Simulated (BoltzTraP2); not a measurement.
# GaAs: the thermopower peaks and the band gap

GaAs, cubic, space group F4̄3m (No. 216), with a = 5.654 Å. Bands from the unnamed code with PBEsol, interpolated and summed by BoltzTraP2 with a constant relaxation time.

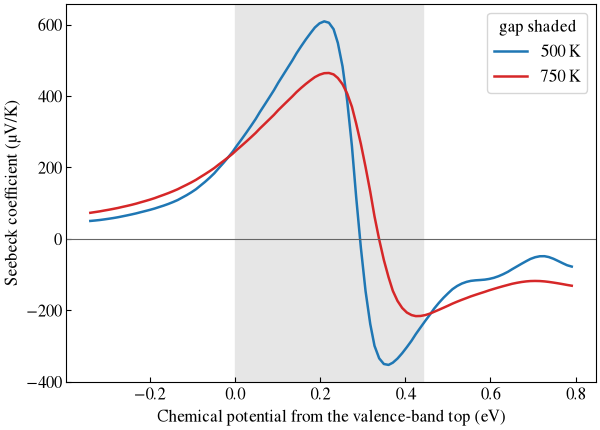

At 500 K S reaches 609 µV/K on the hole side of the gap and −353 µV/K on the electron side. It passes through zero at 0.29 eV, where the parts of holes and electrons cancel. The rule of Goldsmid and Sharp, E_g ≈ 2e|S|T at the largest |S|, gives 0.61 eV; the gap of these bands is 0.44 eV. The rule is rough where one side conducts better than the other, as here. PBEsol tends to make gaps too small, and the peaks with them. The bands have no spin–orbit coupling, which in a crystal with As shifts and splits the band edges somewhat.

Unless a measurement is named, the values are calculated.

Wall times in the study that this comes from, which may hold more runs than are used here (PBEsol, GaAs, 2 atoms), all on 4 threads of Intel Xeon Platinum 8488C (Sapphire Rapids), shared host:

| program | run | k-mesh | cutoff | dense mesh | wall time |
| --- | --- | --- | --- | --- | --- |
| unnamed code | SCF | 12×12×12 | 420 eV | – | 1.9 s |
| unnamed code | SCF, dense-mesh levels and bands, from a saved state | 12×12×12 | 420 eV | 20×20×20 | 5.3 s |
| BoltzTraP2 | BoltzTraP2 interpolation and integration | – | – | 20×20×20 | 9.9 s |
